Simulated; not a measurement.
**NH3F (doublet): correlated methods under varied settings at distance N1–H4 along a hydrogen transfer = 1.209 Å**

What do other methods and options give for NH3F (doublet) at this geometry, and how long do they take?

Program: an electronic-structure code, Gaussian basis. Level of theory: the settings change from run to run. These are calculated values, not measurements.

11 further runs of the same task are left out: 1 for a known fault of the program, 2 for a mislabelled method, 6 that didn't finish, 2 set aside as unsound or not needed.

### Step 1. The system

The geometry derives from fragments relaxed apart (PBE0/def2-TZVP) and kept rigid, so it is no stationary point. A hydrogen atom is moved between rigid fragments.

5 atoms, charge 0, spin multiplicity 2.

Atoms are counted from 1 here; the program's logs count them from 0.

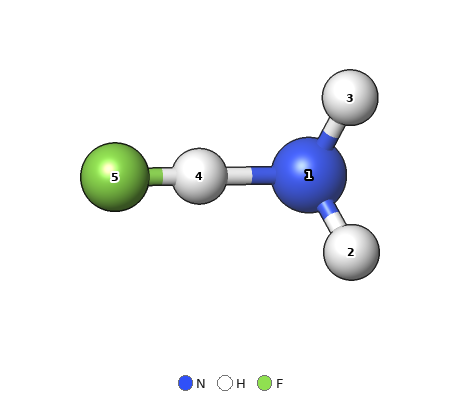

The structure; nitrogen blue, hydrogen white, fluorine green; atoms are numbered from 1 in the order of the file.

Geometry (Å):

```xyz
5
charge 0, multiplicity 2
N    -1.1467   -0.0158   -0.0246
H    -1.4440    0.9520   -0.0246
H    -1.4440   -0.4181    0.8556
H     0.0623   -0.0158   -0.0246
F     0.9953   -0.0158   -0.0246
```

### Step 2. HF/6-31G*

Input file in.yaml:

```yaml
crystal:
  periodic: [false, false, false]
  atoms:
    - {symbol: N, position_ang: [-1.146687, -0.015822, -0.024626]}
    - {symbol: H, position_ang: [-1.443967, 0.952012, -0.024625]}
    - {symbol: H, position_ang: [-1.443966, -0.418121, 0.855634]}
    - {symbol: H, position_ang: [0.062313, -0.015821, -0.024626]}
    - {symbol: F, position_ang: [0.995313, -0.015821, -0.024626]}
basis:
  gaussian: {orbitals: "6-31G*"}
magnetization: {spin_polarized: false, initial_magnetization: 1}
hamiltonian: {xc: hf}
output: {orbitals: {seedname: orbitals}}
```

Started as:

```
dft run in.yaml --threads 1 --pin off --events-out ev --progress --plain --max-ram 2393MiB
```

What it wrote:

```text
Functional definition: HF
  name "HF"
  cite "Fock, Z. Phys. 61, 126 (1930) doi:10.1007/BF01340294"
  parent pbe
  exchange = exact_x
  correlation = 0
358 factors; integrals over basis functions are off by at most 5.8e-4 eV
mean field evaluation 1: about -4230.5013 eV, gradient 2.7e1 eV
mean field evaluation 2: about -4230.5043 eV, gradient 2.7e1 eV
mean field evaluation 4: about -4231.8847 eV, gradient 2.6e0 eV
mean field evaluation 8: about -4231.9030 eV, gradient 1.1e-3 eV
mean field -4231.90304386 eV, -155.5195683751 hartree, gradient 1.7e-5 eV, S^2 0.750000; 0 other end points of the search recorded, 0 dependent functions left out
reference -4231.90304386 eV, -155.5195683751 hartree; 10, 9 occupied and 26, 27 virtual orbitals, 358 factors
Total energy: -4231.90304386 eV, -155.5195683751 hartree
```

Run time: 0.12 s. Hardware: 1 thread of Arm Neoverse V2, shared host.

### Step 3. CCSDT(Q) on UHF/STO-3G

Edit in.yaml of step 2 so:

```diff
@@ -9,5 +9,5 @@
 basis:
-  gaussian: {orbitals: "6-31G*"}
-magnetization: {spin_polarized: false, initial_magnetization: 1}
-hamiltonian: {xc: hf}
-output: {orbitals: {seedname: orbitals}}
+  gaussian: {orbitals: STO-3G}
+magnetization: {spin_polarized: true, initial_magnetization: 1}
+correlation: {method: ccsdt_q, electrons: outside_noble_gas, diis_vectors: 4}
+scf: {lower_state_search: off}
```

Launched as before.

What it wrote:

```text
Functional definition: HF
  name "HF"
  cite "Fock, Z. Phys. 61, 126 (1930) doi:10.1007/BF01340294"
  parent pbe
  exchange = exact_x
  correlation = 0
these checks for a lower state are left out or cut short: stability, starts, cluster_reference, orbital_swaps, neighbouring_geometries, increment
200 factors; integrals over basis functions are off by at most 4.6e-8 eV
mean field evaluation 1: about -4171.8760 eV, gradient 1.2e1 eV
mean field evaluation 2: about -4171.9357 eV, gradient 1.2e1 eV
mean field evaluation 4: about -4173.1660 eV, gradient 1.1e0 eV
mean field evaluation 8: about -4173.2392 eV, gradient 1.5e-1 eV
mean field -4173.23909795 eV, -153.3637081265 hartree, gradient 3.2e-6 eV, S^2 0.770006; 0 other end points of the search recorded, 0 dependent functions left out
2 core orbitals not correlated: weight in the atoms' cores, before any rotation towards them, 1.000 or more for the frozen orbitals, at most 0.000 for the correlated occupied ones
reference -4173.23909795 eV, -153.3637081265 hartree; 8, 7 occupied and 3, 4 virtual orbitals, 200 factors
second order -1.41919310 eV of doubles, -0.00000000 eV of singles
cycle   1  -1.78429860 eV  change   -3.7e-1 eV  update   4.8e-2
cycle   2  -2.01762559 eV  change   -2.3e-1 eV  update   2.3e-2
cycle   3  -2.03441956 eV  change   -1.7e-2 eV  update   6.9e-3
cycle   4  -2.03622377 eV  change   -1.8e-3 eV  update   3.1e-3
cycle   5  -2.03688359 eV  change   -6.6e-4 eV  update   1.8e-3
cycle   6  -2.03685919 eV  change    2.4e-5 eV  update   1.1e-3
cycle   7  -2.03673513 eV  change    1.2e-4 eV  update   7.6e-4
cycle   8  -2.03662150 eV  change    1.1e-4 eV  update   5.1e-4
cycle   9  -2.03664028 eV  change   -1.9e-5 eV  update   2.9e-4
cycle  10  -2.03678036 eV  change   -1.4e-4 eV  update   1.4e-4
cycle  11  -2.03688420 eV  change   -1.0e-4 eV  update   7.4e-5
cycle  12  -2.03696291 eV  change   -7.9e-5 eV  update   4.8e-5
cycle  13  -2.03702014 eV  change   -5.7e-5 eV  update   3.3e-5
cycle  14  -2.03703340 eV  change   -1.3e-5 eV  update   2.1e-5
cycle  15  -2.03702902 eV  change    4.4e-6 eV  update   1.6e-5
cycle  16  -2.03701897 eV  change    1.0e-5 eV  update   1.2e-5
cycle  17  -2.03701152 eV  change    7.5e-6 eV  update   7.9e-6
cycle  18  -2.03701047 eV  change    1.1e-6 eV  update   4.9e-6
cycle  19  -2.03701239 eV  change   -1.9e-6 eV  update   3.1e-6
cycle  20  -2.03701491 eV  change   -2.5e-6 eV  update   2.0e-6
cycle  21  -2.03701720 eV  change   -2.3e-6 eV  update   1.3e-6
cycle  22  -2.03701817 eV  change   -9.7e-7 eV  update   8.2e-7
perturbative correction -0.00107349 eV, -0.0000394500 hartree
Total energy: -4175.27718960 eV, -153.4386066134 hartree
Checks for a lower state left out: stability, starts, cluster_reference, orbital_swaps, neighbouring_geometries, increment
```

Wall time 2 s (1 thread of Arm Neoverse V2, shared host).

From the report: ⟨S²⟩ of the determinant 0.770 (pure doublet: 0.75); correlation -2.0381 eV; T1 0.011; largest double amplitude 0.07.

### Step 4. BCCD on ROHF/cc-pVDZ

Edit in.yaml of step 3 so:

```diff
@@ -9,5 +9,6 @@
 basis:
-  gaussian: {orbitals: STO-3G}
-magnetization: {spin_polarized: true, initial_magnetization: 1}
-correlation: {method: ccsdt_q, electrons: outside_noble_gas, diis_vectors: 4}
+  gaussian: {orbitals: cc-pVDZ}
+magnetization: {spin_polarized: false, initial_magnetization: 1}
+correlation: {method: bccd, electrons: outside_noble_gas, diis_vectors: 2}
 scf: {lower_state_search: off}
+output: {forces: true}
```

Launched as before.

What it wrote:

```text
Functional definition: HF
  name "HF"
  cite "Fock, Z. Phys. 61, 126 (1930) doi:10.1007/BF01340294"
  parent pbe
  exchange = exact_x
  correlation = 0
these checks for a lower state are left out or cut short: starts, cluster_reference, orbital_swaps, neighbouring_geometries, increment
392 factors; integrals over basis functions are off by at most 1.3e-3 eV
mean field evaluation 1: about -4231.2050 eV, gradient 2.7e1 eV
mean field evaluation 2: about -4231.2348 eV, gradient 2.7e1 eV
mean field evaluation 4: about -4232.6485 eV, gradient 2.6e0 eV
mean field evaluation 8: about -4232.6719 eV, gradient 1.5e-1 eV
mean field evaluation 16: about -4232.6723 eV, gradient 1.4e-6 eV
mean field -4232.67230330 eV, -155.5478381380 hartree, gradient 1.4e-6 eV, S^2 0.750000; 0 other end points of the search recorded, 0 dependent functions left out
2 core orbitals not correlated: weight in the atoms' cores, before any rotation towards them, 1.000 or more for the frozen orbitals, at most 0.000 for the correlated occupied ones
reference -4232.67230330 eV, -155.5478381380 hartree; 8, 7 occupied and 33, 34 virtual orbitals, 392 factors
second order -9.70933396 eV of doubles, -0.08286087 eV of singles
cycle   1  -10.16072430 eV  change   -3.7e-1 eV  update   6.0e-2
cycle   2  -10.35090574 eV  change   -1.9e-1 eV  update   2.0e-2
cycle   3  -10.40660481 eV  change   -5.6e-2 eV  update   1.8e-2
cycle   4  -10.41082773 eV  change   -4.2e-3 eV  update   1.1e-2
cycle   5  -10.41258751 eV  change   -1.8e-3 eV  update   7.6e-3
cycle   6  -10.40510365 eV  change    7.5e-3 eV  update   4.9e-3
cycle   7  -10.40399147 eV  change    1.1e-3 eV  update   3.9e-3
cycle   8  -10.40233852 eV  change    1.7e-3 eV  update   2.3e-3
cycle   9  -10.40219355 eV  change    1.4e-4 eV  update   1.5e-3
cycle  10  -10.40298350 eV  change   -7.9e-4 eV  update   8.7e-4
cycle  11  -10.40294671 eV  change    3.7e-5 eV  update   4.7e-4
cycle  12  -10.40318686 eV  change   -2.4e-4 eV  update   4.1e-4
cycle  13  -10.40320905 eV  change   -2.2e-5 eV  update   2.9e-4
cycle  14  -10.40325812 eV  change   -4.9e-5 eV  update   2.4e-4
cycle  15  -10.40325331 eV  change    4.8e-6 eV  update   1.7e-4
cycle  16  -10.40330787 eV  change   -5.5e-5 eV  update   1.4e-4
cycle  17  -10.40333373 eV  change   -2.6e-5 eV  update   1.0e-4
cycle  18  -10.40335523 eV  change   -2.2e-5 eV  update   8.0e-5
cycle  19  -10.40335297 eV  change    2.3e-6 eV  update   4.9e-5
cycle  20  -10.40335698 eV  change   -4.0e-6 eV  update   2.8e-5
cycle  21  -10.40335521 eV  change    1.8e-6 eV  update   2.0e-5
cycle  22  -10.40335432 eV  change    8.9e-7 eV  update   1.5e-5
cycle  23  -10.40335237 eV  change    1.9e-6 eV  update   1.2e-5
cycle  24  -10.40335183 eV  change    5.5e-7 eV  update   9.2e-6
cycle  25  -10.40335039 eV  change    1.4e-6 eV  update   7.7e-6
cycle  26  -10.40334923 eV  change    1.2e-6 eV  update   5.9e-6
cycle  27  -10.40334752 eV  change    1.7e-6 eV  update   4.8e-6
cycle  28  -10.40334700 eV  change    5.3e-7 eV  update   2.9e-6
cycle  29  -10.40334665 eV  change    3.5e-7 eV  update   1.9e-6
cycle  30  -10.40334654 eV  change    1.0e-7 eV  update   1.3e-6
cycle  31  -10.40334688 eV  change   -3.4e-7 eV  update   9.8e-7
cycle  32  -10.40334698 eV  change   -1.0e-7 eV  update   7.7e-7
the calculation of the forces begins
Total energy: -4243.07565028 eV, -155.9301540879 hartree
Atom 0 at    -1.146687    -0.015822    -0.024626 Å, force    -3.656722    -0.243478    -0.378974 eV/Å
Atom 1 at    -1.443967     0.952012    -0.024625 Å, force    -0.534391     0.792643     0.160730 eV/Å
Atom 2 at    -1.443966    -0.418121     0.855634 Å, force    -0.534391    -0.183293     0.787732 eV/Å
Atom 3 at     0.062313    -0.015821    -0.024626 Å, force     0.606280    -0.710219    -1.105463 eV/Å
Atom 4 at     0.995313    -0.015821    -0.024626 Å, force     4.119225     0.344346     0.535975 eV/Å
Dipole moment:    -0.759101     0.167157     0.260182 e Å
Checks for a lower state left out: starts, cluster_reference, orbital_swaps, neighbouring_geometries, increment
```

Wall time 4.8 s (1 thread of Arm Neoverse V2, shared host).

From the report: correlation -10.4033 eV; largest double amplitude 0.04.

### Step 5. CCSD(T) on ROHF/cc-pVDZ

Edit in.yaml of step 4 so:

```diff
@@ -11,4 +11,3 @@
 magnetization: {spin_polarized: false, initial_magnetization: 1}
-correlation: {method: bccd, electrons: outside_noble_gas, diis_vectors: 2}
-scf: {lower_state_search: off}
-output: {forces: true}
+correlation: {method: ccsd_t, electrons: valence}
+accuracy: high
```

The command is unchanged.

What it wrote:

```text
Functional definition: HF
  name "HF"
  cite "Fock, Z. Phys. 61, 126 (1930) doi:10.1007/BF01340294"
  parent pbe
  exchange = exact_x
  correlation = 0
886 factors; integrals over basis functions are off by at most 3.6e-9 eV
mean field evaluation 1: about -4231.2045 eV, gradient 2.7e1 eV
mean field evaluation 2: about -4231.2341 eV, gradient 2.7e1 eV
mean field evaluation 4: about -4232.6491 eV, gradient 2.6e0 eV
mean field evaluation 8: about -4232.6719 eV, gradient 1.5e-1 eV
mean field evaluation 16: about -4232.6723 eV, gradient 2.2e-7 eV
mean field evaluation 32: about -4230.5826 eV, gradient 5.0e-1 eV
mean field evaluation 64: about -4230.5787 eV, gradient 1.0e0 eV
mean field -4232.67234472 eV, -155.5478396602 hartree, gradient 1.5e-8 eV, S^2 0.750000; 1 other end points of the search recorded, 0 dependent functions left out
determinant -4232.67234472 eV, -155.5478396602 hartree, with singles and doubles -4243.08162891 eV, -155.9303737983 hartree
determinant -4230.58299358 eV, -155.4710574221 hartree, with singles and doubles -4241.10109452 eV, -155.8575905020 hartree
2 core orbitals not correlated: weight in the atoms' cores, before any rotation towards them, 1.000 or more for the frozen orbitals, at most 0.000 for the correlated occupied ones
reference -4232.67234472 eV, -155.5478396602 hartree; 8, 7 occupied and 33, 34 virtual orbitals, 886 factors
second order -9.70936486 eV of doubles, -0.08286089 eV of singles
cycle   1  -10.41074745 eV  change   -1.5e-3 eV  update   4.4e-3
cycle   2  -10.41475771 eV  change   -4.0e-3 eV  update   3.8e-3
cycle   3  -10.41481030 eV  change   -5.3e-5 eV  update   2.5e-3
cycle   4  -10.41502056 eV  change   -2.1e-4 eV  update   1.2e-3
cycle   5  -10.41668298 eV  change   -1.7e-3 eV  update   5.8e-4
cycle   6  -10.41754733 eV  change   -8.6e-4 eV  update   2.5e-4
cycle   7  -10.41739957 eV  change    1.5e-4 eV  update   9.8e-5
cycle   8  -10.41730478 eV  change    9.5e-5 eV  update   6.2e-5
cycle   9  -10.41731637 eV  change   -1.2e-5 eV  update   2.7e-5
cycle  10  -10.41730689 eV  change    9.5e-6 eV  update   1.4e-5
cycle  11  -10.41732038 eV  change   -1.3e-5 eV  update   5.4e-6
cycle  12  -10.41731659 eV  change    3.8e-6 eV  update   2.5e-6
cycle  13  -10.41731403 eV  change    2.6e-6 eV  update   9.9e-7
cycle  14  -10.41731408 eV  change   -5.2e-8 eV  update   4.2e-7
cycle  15  -10.41731429 eV  change   -2.1e-7 eV  update   1.7e-7
cycle  16  -10.41731454 eV  change   -2.4e-7 eV  update   7.3e-8
cycle  17  -10.41731458 eV  change   -4.1e-8 eV  update   2.4e-8
cycle  18  -10.41731422 eV  change    3.6e-7 eV  update   6.6e-8
cycle  19  -10.41731420 eV  change    1.2e-8 eV  update   1.7e-8
cycle  20  -10.41731420 eV  change    6.1e-9 eV  update   5.4e-9
cycle  21  -10.41731420 eV  change   3.1e-10 eV  update   1.9e-9
cycle  22  -10.41731420 eV  change  -8.2e-11 eV  update  7.6e-10
perturbative correction -0.16120901 eV, -0.0059243217 hartree
Total energy: -4243.25086793 eV, -155.9365932176 hartree
```

Run time: 3.3 s. Hardware: 1 thread of Arm Neoverse V2, shared host.

From the report: correlation -10.5785 eV; T1 0.026; largest double amplitude 0.04.

[end of part 1 of 2]
